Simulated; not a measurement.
## Run report: YN, single-point calculation

The run: single-point calculation of YN (2 atoms in the cell). Method and program: DFT, r2SCAN, PAW with the program's default frozen-core files, scalar-relativistic; levels and slopes on a fine mesh, no spin polarisation.

The structure derives from an entry of the Crystallography Open Database. Figures and captions count atoms from 1; the log counts them from 0 in places.

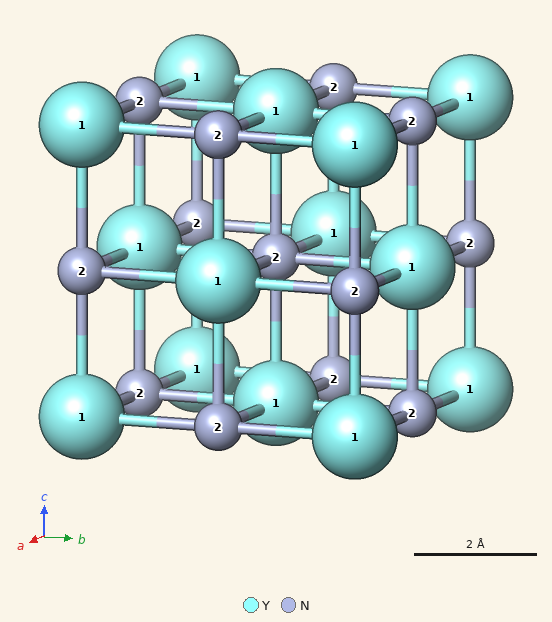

Figure 1. The structure as given in the input (ball-and-stick view of the cell 4 times as large as that of the calculation, set on its symmetry axes, seen slightly off an axis; atoms are numbered from 1 in the order of the input). Near neighbours in the crystal (not all of them lie inside the picture): Y has 6 N at 2.45 Å; N has 6 Y at 2.45 Å.

### Results in brief

- outcome: converged
- space group (tolerance 0.01 Å): Fm-3m (225)
- electrons treated: 16
- free energy: −4248.4758 eV
- Fermi energy: 11.781 eV
- gap on the k-point mesh: 0.58 eV
- pressure: −0.01 GPa
- largest force (length of the vector): under 0.001 eV/Å
- hardware: 1 thread of Intel Xeon (Granite Rapids), 64 GiB of memory available, shared host
- wall time: 2.2 s
- peak memory: 0.41 GiB

### Input file
```yaml
crystal:
  lattice:
    - [2.44800774034, 2.44800774034, 0.0]
    - [-2.44800774034, 2.44800774034, 0.0]
    - [0.0, 2.44800774034, 2.44800774034]
  atoms:
    - { symbol: "Y", position: [0.0, 0.0, 0.0] }
    - { symbol: "N", position: [0.5, 0.5, 0.0] }
kpoints:
  mp_grid: { grid: [8, 8, 8] }
scf:
  occupations: { method: fixed }
hamiltonian:
  xc: r2scan
  pseudopotentials: { kind: paw }
output:
  forces: true
  stress: true
  eigenvalues: true
  eigenstates:
    nscf_kmesh: { grid: [12, 12, 12] }
    de_dk: true
    e_range: [-9, 10.58276618411]
checkpoint:
  write: ck
  write_wavefunctions: false
```

Launched with:
```bash
dft run input.yaml --threads 1 --pin off --max-ram 3072MiB --backend cpu --events-out ev --progress --plain --runs-dir out
```

### Output
```
Engine: dft, x86_64-unknown-linux-gnu
Pseudopotentials: kind: paw
Pseudopotential: Y, paw, valence charge 11, recommended cutoff 500 eV (meta_gga), Y.paw
Pseudopotential: N, paw, valence charge 5, recommended cutoff 500 eV (meta_gga), N.paw
Functional definition: r2SCAN
  parameter k0 = 0.174
  parameter k1 = 0.065
  parameter a1 = 4.9479
  exchange = r2scan_x(k0 = k0, k1 = k1, a1 = a1)
  correlation = r2scan_c
Crystal: 2 atoms, lattice volume = 29.341 Å³
Basis set: ecut = 500 eV, 725 PW (Γ), exchange–correlation on 108×108×108 points (64 copies of the dense FFT grid, shifted against one another)
Bands: 12, of which v1, the nominal top of the filled ones, is band 8 counted from 1 (7 counted from 0)
Symmetry: 48 space group operations
Space group: Fm-3m (ITA 225), of the structure as read, at distance tolerance 3.1e-5 Å
k-points: 29 of 512
Non-local potential: Y, projectors of the file, l = 0: 3, l = 1: 2, l = 2: 2, l = 3: 1
Non-local potential: N, projectors of the file, l = 0: 2, l = 1: 2, l = 2: 1
PAW form: soft (Blöchl's): semilocal exchange-correlation on the pseudo side does not see the compensation charge
PAW frozen core: Y, regenerated for the run's functional (the file was generated under x = pbe(κ = 0.804, μ = 0.2195149727645171), c = pbe(β = 0.06672455060314922))
PAW frozen core: N, regenerated for the run's functional (the file was generated under x = pbe(κ = 0.804, μ = 0.2195149727645171), c = pbe(β = 0.06672455060314922))
PAW one-centre angular grid: Y, 590 points (default); XC on 160 Gauss nodes
PAW one-centre angular grid: N, 302 points (default); XC on 160 Gauss nodes
Initial density: superposition of atomic densities (neutral atoms: chi_scale 0, normalization atom), corrected by the library's trained network
Initial wavefunctions: pseudopotential atomic-orbital guess
Functional: x = r2scan, c = r2scan; τ floored in thin density (d = 2e-4 eV/Å³)
SCF iter   1: F=—  HF=-4248.423177 eV  |F-HF|=—  |Δ(HF+E_count)|=         —  Δρ=1.14e-2  dr2=5.50e-2  dr2_τ=8.96e-2  ethr=1.77e-3  ⟨swp⟩=4.0  Hψ=1712  notcnv=0  defer=36
preconditioner: auto → none  [insulator: Δε(μ)=0.728 eV  Ē_g=17.971 eV  n_scr=8 (ndim 8)  ℏωp=25.6 eV  f_vac=0.000  ε∞_Penn≈3.0]
SCF iter   2: F=—  HF=-4248.480303 eV  |F-HF|=—  |Δ(HF+E_count)|=   5.71e-2  Δρ=1.01e-2  dr2=2.17e-2  dr2_τ=5.43e-3  ethr=3.44e-4  ⟨swp⟩=2.0  Hψ=770  notcnv=0  defer=43
SCF iter   3: F=—  HF=-4248.476024 eV  |F-HF|=—  |Δ(HF+E_count)|=   4.28e-3  Δρ=3.32e-3  dr2=2.17e-3  dr2_τ=1.43e-4  ethr=1.36e-4  ⟨swp⟩=2.0  Hψ=502  notcnv=0  defer=48
SCF iter   4: F=—  HF=-4248.475875 eV  |F-HF|=—  |Δ(HF+E_count)|=   1.49e-4  Δρ=1.12e-3  dr2=4.04e-4  dr2_τ=4.07e-5  ethr=1.36e-5  ⟨swp⟩=2.0  Hψ=502  notcnv=0  defer=52
SCF iter   5: F=—  HF=-4248.475803 eV  |F-HF|=—  |Δ(HF+E_count)|=   7.14e-5  Δρ=3.88e-4  dr2=5.49e-5  dr2_τ=1.10e-6  ethr=2.52e-6  ⟨swp⟩=2.0  Hψ=394  notcnv=0  defer=8
SCF iter   6: F=—  HF=-4248.475792 eV  |F-HF|=—  |Δ(HF+E_count)|=   1.19e-5  Δρ=1.76e-5  dr2=8.31e-8  dr2_τ=1.90e-8  ethr=3.43e-7  ⟨swp⟩=2.0  Hψ=430  notcnv=0
SCF iter   7: F=—  HF=-4248.475792 eV  |F-HF|=—  |Δ(HF+E_count)|=   6.32e-7  Δρ=4.23e-6  dr2=6.76e-9  dr2_τ=6.75e-10  ethr=5.19e-10  ⟨swp⟩=2.0  Hψ=473  notcnv=0
SCF iter   8: F=—  HF=-4248.475792 eV  |F-HF|=—  |Δ(HF+E_count)|=  4.50e-10  Δρ=1.03e-6  dr2=4.10e-10  dr2_τ=4.33e-12  ethr=4.23e-11  ⟨swp⟩=2.2  Hψ=429  notcnv=0
SCF iter   9: F=-4248.475792 eV  HF=-4248.475792 eV  |F-HF|=4.55e-12  |Δ(HF+E_count)|=  5.91e-11  Δρ=5.73e-8  dr2=8.71e-13  dr2_τ=1.92e-13  ethr=1.00e-12  ⟨swp⟩=5.1  Hψ=1954  notcnv=0
SCF 1 converged in 9 iterations: F = -4248.475792 eV  dr2 = 8.71e-13
  greatest PAW one-centre occupation: 0.996 electrons in one spin orbital (limit 2), on the Y atom at site 0 (counted from 0), in its partial waves of l = 0
NSCF: frozen V_eff on 72 k-points
SCF converged after 9 iterations
Free energy (F): -4248.475792 eV
Harris-Foulkes:  -4248.475792 eV  (|F-HF|=4.55e-12)
Internal energy: -4248.475792 eV  (E = F + TS)
E sigma→0 (E₀):  -4248.475792 eV
Fermi energy:    11.780728 eV
--- Per-component energies (eV) ---
  E_band       = -61.917152
  E_kinetic    = 437.588694
  E_local      = -605.977215  (includes V_loc(G=0)·N_el)
  E_nonlocal   = 93.924797
  E_hartree    = 186.999232
  E_xc         = -230.252894
  E_vxc        = -310.035197  (∫ρ·V_xc dr)
  E_paw        = -2969.929977  (= ΣΔE_a)
  E_vpaw       = -68.432048  (= ΣTr[D̂ρ^β])
  E_aug_tail   = 0.000019  (compensation charges beyond the density's cutoff)
  E_vtau       = 17.015341  (kinetic-family band-sum trace: ∫τ·v_τ [+ j·A + Jᵃ·Aᵃ] dr)
  E_ewald      = -1160.644931
  E_core_change = -0.183518  (= ΣΔE_core)
  E_smearing   = -0.000000  (= −TS)
  E_closure    = -0.000000  (closes the sum)
  Σ components = -4248.475792   (vs F -4248.475792, Δ=0.00e0)
--- Forces (eV/Å), atoms counted from 1 ---
  atom   1  Y      0.00000000     0.00000000    -0.00000000
  atom   2  N      0.00000000    -0.00000000    -0.00000000
  max |Σ_I F_I| component: 5.39e-30 eV/Å
--- Stress (GPa, compression-positive) ---
       -0.005784       0.000000       0.000000
        0.000000      -0.005784      -0.000000
       -0.000000      -0.000000      -0.005784
  P = ⅓ Tr σ = -0.0058 GPa (-0.058 kbar)
--- Band table (eV; the first three rows and the last of 29) ---
  k-point 0: bands = ["-30.4331", "-9.4201", "-9.4201", "-9.4201", "-1.8726", "11.7807", "11.7807", "11.7807", "15.3325", "15.3325", "15.3325", "16.6020"]
  k-point 1: bands = ["-30.4101", "-9.6030", "-9.4677", "-9.4677", "-1.5569", "10.3316", "11.5194", "11.5194", "14.6826", "16.2525", "16.2525", "17.0964"]
  k-point 2: bands = ["-30.3543", "-9.9448", "-9.5817", "-9.5817", "-1.1614", "9.1380", "11.2762", "11.2762", "13.5279", "17.9399", "18.1239", "18.1448"]
  k-point 28: bands = ["-30.2748", "-10.0012", "-10.0012", "-9.8370", "-0.9984", "9.6030", "10.2472", "10.2472", "16.2229", "16.2229", "19.5532", "20.1416"]
--- Fermi surface from the table of eigenstates not read: on its mesh, or on one of the eight of every second point, the electrons fill whole bands (an insulator's do; a metal wants a denser output.eigenstates.nscf_kmesh) ---
```

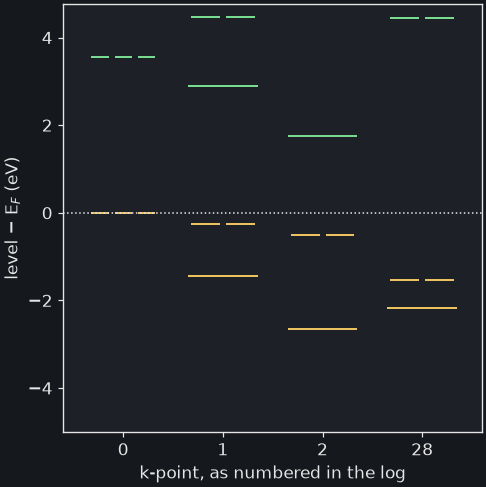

Figure 2. Kohn–Sham levels near the Fermi level (dotted) at the few k-points that the log prints; levels within 0.02 eV of each other stand side by side. Among these points the highest filled and lowest empty levels are 1.75 eV apart; the gap on the full mesh, 0.58 eV, has an edge at a point that isn't printed.
